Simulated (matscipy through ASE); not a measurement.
System: Si, space group Fd-3m (No. 227).

The given structure:
```yaml
crystal:
  lattice:
    - [0.00000, 2.72185, 2.72185]
    - [2.72185, 0.00000, 2.72185]
    - [2.72185, 2.72185, 0.00000]
  atoms:
    - { symbol: Si, position: [0.50000, 0.50000, 0.50000] }
    - { symbol: Si, position: [0.75000, 0.75000, 0.75000] }
```

Calculation (matscipy through ASE ASE 3.29.0, matscipy 1.3.0): interatomic potential or force field; energies at scaled volumes of the given cell, shape and fractions fixed unless a setting frees them, counted from the fit's minimum, third-order Birch-Murnaghan fit.

method Tersoff-Brenner; potentials Erhart_PRB_71_035211_SiC.

Describe the result: the energy against volume. The volume takes the values 18.95, 19.36, 19.76, 20.16, 20.57, 20.97, 21.37 Å³/atom.

A third-order Birch–Murnaghan fit gives V0 = 20.00 Å³/atom, B0 = 99.2 GPa and B′ = 4.4. The energy is 18.64 meV/atom at volume 18.95 Å³/atom and 25.90 meV/atom at 21.37 Å³/atom; the lowest computed point is at volume 20.16 Å³/atom (0.41 meV/atom), in a single well.

```
volume (Å³/atom)  energy (meV/atom)
           18.95              18.64
           19.36               6.77
           19.76               0.90
           20.16               0.41
           20.57               4.74
           20.97              13.39
           21.37              25.90
```

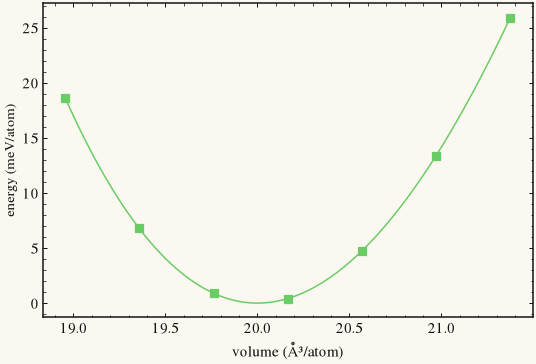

Timing: a run of the calculation behind this took 0.98 s (wall time) on one thread of Arm Neoverse V1. The host was shared with other jobs, which can slow a run.
